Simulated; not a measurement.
# Fe on the Al site in Al₂O₃: how the atoms around it move

Fe on the Al site in Al₂O₃, a crystal with space group R3̄c: charge state −1, in a supercell of 80 atoms whose total spin moment was set to 2 μB. The atoms were relaxed with PBEsol.

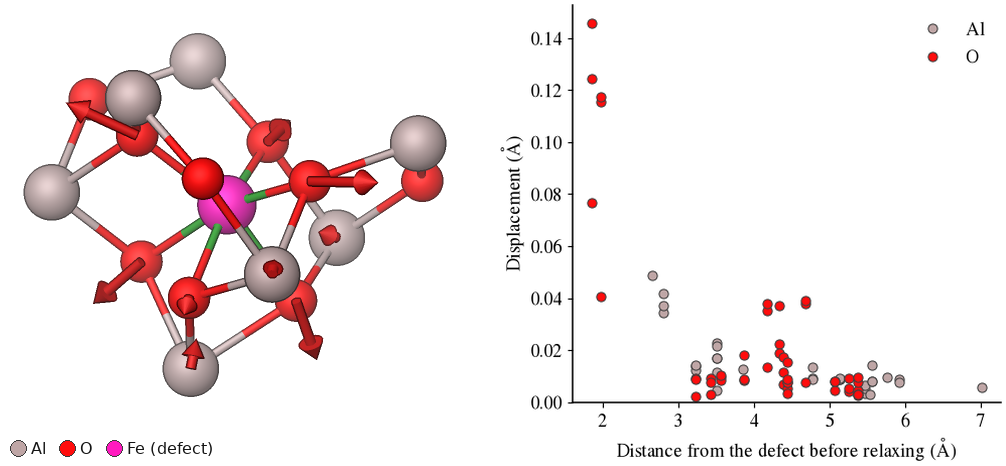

Left: the surroundings of the defect before relaxing, with arrows 10 times as long as the displacements. Right: how far each other atom moves.

The nearest neighbours of the Fe atom are six O. Their distance from it grows from 1.92 to 2.02 Å on average. The largest displacement of another atom is 0.15 Å; beyond 4.8 Å, half the shortest distance between a defect and its periodic image, no atom moves by more than 0.02 Å.

Measured cost: 2.9 min on 4 threads of Arm Neoverse V1, shared host (relaxation of atoms, PBEsol, spin-polarised, Al31FeO48, 80 atoms, charge -1, k-mesh 1×1×1, cutoff 420 eV).
